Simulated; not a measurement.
**What a change does: single-point calculation on CuI**

System: CuI (P4/nmm, 4 atoms in the cell).
Method of run 1: DFT, PBEsol, all-electron LAPW, Dirac equation with spin-orbit coupling; levels at fixed fractional wave vectors of a strained or displaced cell.

The structure derives from an entry of the Crystallography Open Database. Text and figures count atoms from 1; the logs count them from 0 in places.

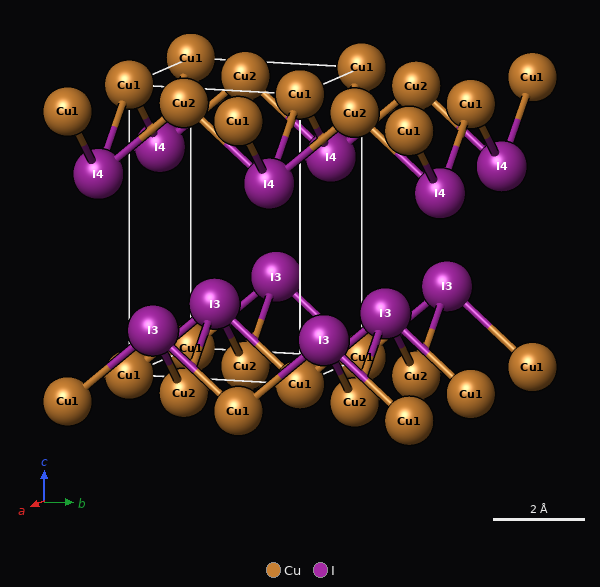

Fig. 1: The structure as given in the input (ball-and-stick view of the cell of the calculation, repeated 2 × 2 × 1, seen slightly off an axis; atoms are numbered from 1 in the order of the input).

The input, run 1:
```yaml
crystal:
  lattice:
    - [4.00540462112, 0.0, 0.0]
    - [0.0, 4.00540462112, 0.0]
    - [0.0, 0.0, 6.47397485285]
  atoms:
    - { symbol: Cu, position: [0.0, 0.0, 0.0] }
    - { symbol: Cu, position: [0.5, 0.5, 0.0] }
    - { symbol: I, position: [0.0, 0.5, 0.261466085012] }
    - { symbol: I, position: [0.5, 0.0, 0.738533914988] }
kpoints:
  mp_grid: { grid: [6, 6, 4] }
scf:
  occupations: { method: fixed }
  convergence: { dr2_threshold: 1.0e-10 }
hamiltonian:
  xc: pbesol
  pseudopotentials: { kind: all_electron, lapw: { basis_error: 0.0005 } }
magnetization:
  noncollinear: true
  spin_orbit: true
output:
  forces: true
  stress: true
  eigenstates:
    kpoints:
      - [0.0, 0.0, 0.0]
      - [0.0, 0.5, 0.5]
      - [0.5, 0.0, 0.5]
      - [0.0, 0.0, -0.5]
      - [-0.5, -0.5, 0.0]
      - [-0.5, -0.5, -0.5]
      - [0.0, -0.5, 0.0]
      - [-0.5, 0.0, 0.0]
  eigenvalues: true
```

Launched with:
```bash
dft run input.yaml --threads 1 --pin off --max-ram 3072MiB --backend cpu --events-out ev --progress --plain --runs-dir out
```

Hardware: 1 thread of Intel Xeon (Sapphire Rapids), 64 GiB of memory available, shared host.

Output, shortened to warnings, some set-up lines, iterations and results (run 1):
```
Basis set: ecut = 305.99237892776694 eV, 1279 PW (Γ), exchange–correlation at level 2
Symmetry: 16 space group operations + 16 with time reversal
k-points: 30 of 144
Initial density: superposition of atomic densities (chi_scale 0.1, normalization cell, long waves kept (reshape's long-wave potential 0.28 eV rms))
[...]
SCF iter   1: F=—  HF=-477265.912482 eV  |F-HF|=—  |Δ(HF+E_count)|=         —  Δρ=1.92e-2  dr2=3.74e-1  dr2_m=0.00e0 (ungated)  ethr=4.23e-4  |M|=0.00e0 ∫|m|=0.00e0 μB  …
SCF iter   2: F=—  HF=-477265.502018 eV  |F-HF|=—  |Δ(HF+E_count)|=   4.10e-1  Δρ=8.92e-3  dr2=3.99e-1  dr2_m=0.00e0 (ungated)  ethr=4.23e-4  |M|=0.00e0 ∫|m|=0.00e0 μB  …
SCF iter   3: F=—  HF=-477265.187032 eV  |F-HF|=—  |Δ(HF+E_count)|=   3.15e-1  Δρ=7.20e-3  dr2=1.41e-1  dr2_m=0.00e0 (ungated)  ethr=4.23e-4  |M|=0.00e0 ∫|m|=0.00e0 μB  …
SCF iter   4: F=—  HF=-477265.145305 eV  |F-HF|=—  |Δ(HF+E_count)|=         —  Δρ=2.70e-3  dr2=1.27e-2  dr2_m=0.00e0 (ungated)  ethr=1.45e-5  |M|=0.00e0 ∫|m|=0.00e0 μB  …
SCF iter   5: F=—  HF=-477265.138494 eV  |F-HF|=—  |Δ(HF+E_count)|=   6.81e-3  Δρ=7.60e-4  dr2=1.07e-3  dr2_m=0.00e0 (ungated)  ethr=1.45e-5  |M|=0.00e0 ∫|m|=0.00e0 μB  …
SCF iter   6: F=—  HF=-477265.138710 eV  |F-HF|=—  |Δ(HF+E_count)|=   2.16e-4  Δρ=3.12e-4  dr2=1.93e-4  dr2_m=0.00e0 (ungated)  ethr=1.22e-6  |M|=0.00e0 ∫|m|=0.00e0 μB  …
SCF iter   7: F=—  HF=-477265.138822 eV  |F-HF|=—  |Δ(HF+E_count)|=   1.13e-4  Δρ=1.04e-4  dr2=3.03e-5  dr2_m=0.00e0 (ungated)  ethr=2.19e-7  |M|=0.00e0 ∫|m|=0.00e0 μB  …
SCF iter   8: F=—  HF=-477265.138840 eV  |F-HF|=—  |Δ(HF+E_count)|=   1.80e-5  Δρ=3.68e-5  dr2=3.82e-6  dr2_m=0.00e0 (ungated)  ethr=3.44e-8  |M|=0.00e0 ∫|m|=0.00e0 μB  …
SCF iter   9: F=—  HF=-477265.138841 eV  |F-HF|=—  |Δ(HF+E_count)|=   6.22e-7  Δρ=1.63e-5  dr2=6.18e-7  dr2_m=0.00e0 (ungated)  ethr=4.34e-9  |M|=0.00e0 ∫|m|=0.00e0 μB  …
SCF iter  10: F=—  HF=-477265.138841 eV  |F-HF|=—  |Δ(HF+E_count)|=   5.79e-8  Δρ=1.48e-6  dr2=3.79e-9  dr2_m=0.00e0 (ungated)  ethr=7.03e-10  |M|=0.00e0 ∫|m|=0.00e0 μB  …
SCF iter  11: F=—  HF=-477265.138841 eV  |F-HF|=—  |Δ(HF+E_count)|=  4.66e-10  Δρ=7.44e-7  dr2=1.12e-9  dr2_m=0.00e0 (ungated)  ethr=1.26e-11 (applied; sched 4.31e-12)  …
SCF iter  12: F=—  HF=-477265.138841 eV  |F-HF|=—  |Δ(HF+E_count)|=  9.90e-10  Δρ=3.12e-7  dr2=1.91e-10  dr2_m=0.00e0 (ungated)  ethr=1.24e-11 (applied; sched 1.27e-12)  …
SCF iter  13: F=-477265.138841 eV  HF=-477265.138841 eV  |F-HF|=1.75e-10  |Δ(HF+E_count)|=  1.16e-10  Δρ=1.28e-7  dr2=4.58e-11  dr2_m=0.00e0 (ungated)  ethr=1.20e-11 …
SCF 1 converged in 13 iterations: F = -477265.138841 eV  dr2 = 4.58e-11
NSCF: frozen V_eff on 8 k-points
SCF converged after 13 iterations
Magnetization: |M| = 0.0000 μB,  M = (+0.0000, +0.0000, +0.0000) μB
Absolute magnetization: 0.0000 μB (∫|m|)
  site 0: m = (+0.0000, +0.0000, +0.0000) μB, |m| = 0.0000 μB  (R = 1.30 Å)
  site 1: m = (+0.0000, +0.0000, +0.0000) μB, |m| = 0.0000 μB  (R = 1.30 Å)
  site 2: m = (+0.0000, +0.0000, +0.0000) μB, |m| = 0.0000 μB  (R = 1.32 Å)
  site 3: m = (+0.0000, +0.0000, +0.0000) μB, |m| = 0.0000 μB  (R = 1.32 Å)
Free energy (F): -477265.138841 eV
Harris-Foulkes:  -477265.138841 eV  (|F-HF|=1.75e-10)
Internal energy: -477265.138841 eV  (E = F + TS)
E sigma→0 (E₀):  -477265.138841 eV
Fermi energy:    10.309782 eV
--- Per-component energies (eV) ---
  E_band       = -3614.166723
  E_kinetic    = 501966.728035
  E_xc         = -13333.401997
  E_electrostatic = -965898.464880  (all electrons and nuclei)
  E_smearing   = -0.000000  (= −TS)
  E_closure    = 0.000000  (closes the sum)
  E_atoms      = -477252.462264  (free atoms, spherical and without spin; not in F)
  Σ components = -477265.138841   (vs F -477265.138841, Δ=0.00e0)
  Basis errors (estimates in eV, not in F): energy 2.3e-4 per atom: plane waves 2.0e-4 (1.2e-4 summed), levels above the bands 0.0e0, relativity 2.2e-8, radial functions 2.2e-5, core shells 1.0e-8; eigenvalues (radial functions only) 5.2e-7; not estimated: angular momenta, meshes, grids; target …
--- Forces (eV/Å), atoms counted from 1 ---
  atom   1  Cu     0.00000000     0.00000000    -0.00000000
  atom   2  Cu    -0.00000000     0.00000000     0.00000000
  atom   3  I      0.00000000     0.00000000     0.02914304
  atom   4  I     -0.00000000     0.00000000    -0.02914304
  max |Σ_I F_I| component: 0.00e0 eV/Å
--- Stress (GPa, compression-positive) ---
        0.079426       0.000000      -0.000000
        0.000000       0.079426       0.000000
       -0.000000       0.000000       0.153910
  P = ⅓ Tr σ = 0.1043 GPa (1.043 kbar)
```

For run 2 the input was changed thus:
```diff
-    - [4.00540462112, 0.0, 0.0]
-    - [0.0, 4.00540462112, 0.0]
-    - [0.0, 0.0, 6.47397485285]
+    - [4.08551271354, 0.0, 0.0]
+    - [0.0, 4.08551271354, 0.0]
+    - [0.0, 0.0, 6.32017251157]
-    - { symbol: I, position: [0.0, 0.5, 0.261466085012] }
-    - { symbol: I, position: [0.5, 0.0, 0.738533914988] }
+    - { symbol: I, position: [0.0, 0.5, 0.261099171837] }
+    - { symbol: I, position: [0.5, 0.0, 0.738900828163] }
```

Predict how the results change.

With the same functional and potentials, run 2 lies 3.2 meV per atom higher. The pressure goes from 0.10 to −0.51 GPa. The volume per atom goes from 25.97 to 26.37 Å³. The SCF takes 14 iterations against 13. The plane waves at Γ go from 1279 to 1269.

Output, shortened to warnings, some set-up lines, iterations and results (run 2):
```
Basis set: ecut = 304.90457069652723 eV, 1269 PW (Γ), exchange–correlation at level 2
Symmetry: 16 space group operations + 16 with time reversal
k-points: 30 of 144
Initial density: superposition of atomic densities (chi_scale 0.1, normalization cell, long waves kept (reshape's long-wave potential 0.23 eV rms))
[...]
SCF iter   1: F=—  HF=-477265.850959 eV  |F-HF|=—  |Δ(HF+E_count)|=         —  Δρ=1.86e-2  dr2=3.60e-1  dr2_m=0.00e0 (ungated)  ethr=4.07e-4  |M|=0.00e0 ∫|m|=0.00e0 μB  …
SCF iter   2: F=—  HF=-477265.459352 eV  |F-HF|=—  |Δ(HF+E_count)|=   3.92e-1  Δρ=8.54e-3  dr2=3.37e-1  dr2_m=0.00e0 (ungated)  ethr=4.07e-4  |M|=0.00e0 ∫|m|=0.00e0 μB  …
SCF iter   3: F=—  HF=-477265.169387 eV  |F-HF|=—  |Δ(HF+E_count)|=   2.90e-1  Δρ=7.08e-3  dr2=1.23e-1  dr2_m=0.00e0 (ungated)  ethr=3.83e-4  |M|=0.00e0 ∫|m|=0.00e0 μB  …
SCF iter   4: F=—  HF=-477265.131917 eV  |F-HF|=—  |Δ(HF+E_count)|=         —  Δρ=2.64e-3  dr2=1.25e-2  dr2_m=0.00e0 (ungated)  ethr=1.40e-4  |M|=0.00e0 ∫|m|=0.00e0 μB  …
SCF iter   5: F=—  HF=-477265.125773 eV  |F-HF|=—  |Δ(HF+E_count)|=   6.14e-3  Δρ=6.73e-4  dr2=8.61e-4  dr2_m=0.00e0 (ungated)  ethr=9.78e-7  |M|=0.00e0 ∫|m|=0.00e0 μB  …
[... 5 lines ...]
SCF iter  11: F=—  HF=-477265.126173 eV  |F-HF|=—  |Δ(HF+E_count)|=   1.40e-9  Δρ=6.92e-7  dr2=1.02e-9  dr2_m=0.00e0 (ungated)  ethr=1.27e-11 (applied; sched 5.06e-12)  …
SCF iter  12: F=—  HF=-477265.126173 eV  |F-HF|=—  |Δ(HF+E_count)|=   1.28e-9  Δρ=2.90e-7  dr2=2.11e-10  dr2_m=0.00e0 (ungated)  ethr=1.25e-11 (applied; sched 1.16e-12)  …
SCF iter  13: F=—  HF=-477265.126173 eV  |F-HF|=—  |Δ(HF+E_count)|=  5.82e-11  Δρ=1.72e-7  dr2=5.10e-11  dr2_m=0.00e0 (ungated)  ethr=1.18e-11 (applied; sched 1.00e-12)  …
SCF iter  14: F=-477265.126173 eV  HF=-477265.126173 eV  |F-HF|=1.16e-10  |Δ(HF+E_count)|=  2.91e-10  Δρ=4.44e-8  dr2=3.33e-12  dr2_m=0.00e0 (ungated)  ethr=1.18e-11 …
SCF 1 converged in 14 iterations: F = -477265.126173 eV  dr2 = 3.33e-12
NSCF: frozen V_eff on 8 k-points
SCF converged after 14 iterations
Magnetization: |M| = 0.0000 μB,  M = (+0.0000, +0.0000, +0.0000) μB
Absolute magnetization: 0.0000 μB (∫|m|)
  site 0: m = (+0.0000, +0.0000, +0.0000) μB, |m| = 0.0000 μB  (R = 1.30 Å)
  site 1: m = (+0.0000, +0.0000, +0.0000) μB, |m| = 0.0000 μB  (R = 1.30 Å)
  site 2: m = (+0.0000, +0.0000, +0.0000) μB, |m| = 0.0000 μB  (R = 1.33 Å)
  site 3: m = (+0.0000, +0.0000, +0.0000) μB, |m| = 0.0000 μB  (R = 1.33 Å)
Free energy (F): -477265.126173 eV
Harris-Foulkes:  -477265.126173 eV  (|F-HF|=1.16e-10)
Internal energy: -477265.126173 eV  (E = F + TS)
E sigma→0 (E₀):  -477265.126173 eV
Fermi energy:    10.055836 eV
--- Per-component energies (eV) ---
  E_band       = -3632.182332
  E_kinetic    = 501965.502671
  E_xc         = -13333.142666
  E_electrostatic = -965897.486178  (all electrons and nuclei)
  E_smearing   = -0.000000  (= −TS)
  E_closure    = 0.000000  (closes the sum)
  E_atoms      = -477252.462264  (free atoms, spherical and without spin; not in F)
  Σ components = -477265.126173   (vs F -477265.126173, Δ=0.00e0)
  Basis errors (estimates in eV, not in F): energy 2.3e-4 per atom: plane waves 2.1e-4 (1.2e-4 summed), levels above the bands 0.0e0, relativity 2.3e-8, radial functions 2.1e-5, core shells 9.9e-9; eigenvalues (radial functions only) 5.0e-7; not estimated: angular momenta, meshes, grids; target …
--- Forces (eV/Å), atoms counted from 1 ---
  atom   1  Cu     0.00000000     0.00000000     0.00000000
  atom   2  Cu    -0.00000000     0.00000000     0.00000000
  atom   3  I      0.00000000     0.00000000     0.02659552
  atom   4  I     -0.00000000     0.00000000    -0.02659552
  max |Σ_I F_I| component: 6.94e-18 eV/Å
--- Stress (GPa, compression-positive) ---
       -0.835431       0.000000      -0.000000
        0.000000      -0.835431       0.000000
       -0.000000       0.000000       0.145403
  P = ⅓ Tr σ = -0.5085 GPa (-5.085 kbar)
```

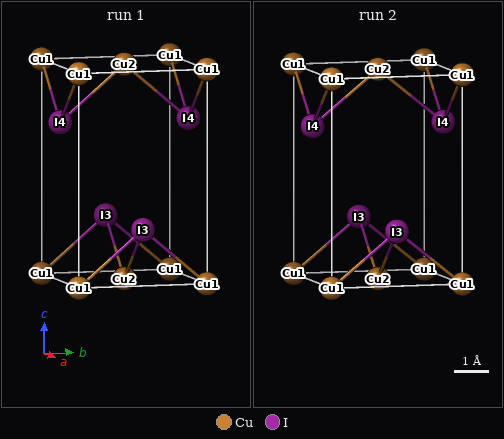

Fig. 2: The two input geometries at one scale (ball-and-stick view of the cell of the calculation, seen slightly off an axis). The atoms keep their places relative to the cell (all moves are under 0.005 Å). The volume changes by +1.6 %, with a = b 4.005 → 4.086 Å (+2.0 %), c 6.474 → 6.320 Å (−2.4 %).

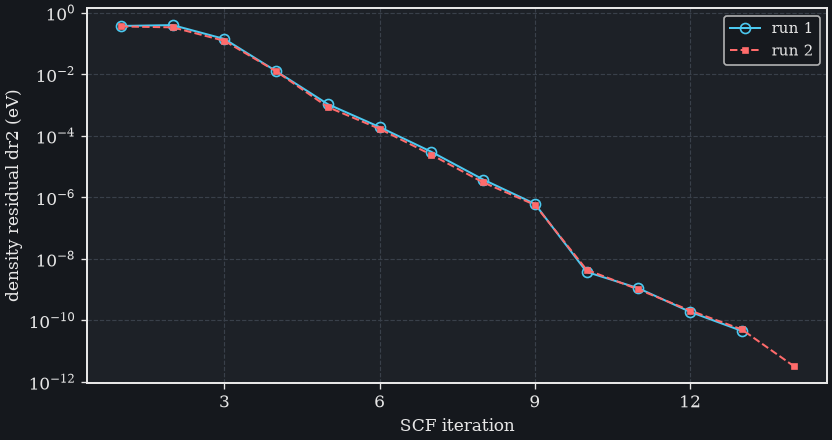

Fig. 3: Convergence of the two runs: density residual dr2 against the SCF iteration. Run 1 takes 13 iterations in all, and run 2 takes 14.

The two runs side by side:

```csv
quantity,run 1,run 2
outcome,converged,converged
free energy per atom (eV),−119316.2847,−119316.2815
gap on the mesh (eV),1.30,1.31
net moment of the cell (μB),0.00,0.00
absolute moment of the cell (μB),0.00,0.00
pressure (GPa),0.10,−0.51
volume per atom (Å³),25.97,26.37
largest force (eV/Å),0.029,0.027
SCF iterations,13,14
irreducible k-points,30,30
plane waves at Γ,1279,1269
wall time (shared host),6.9 min,7.2 min
```
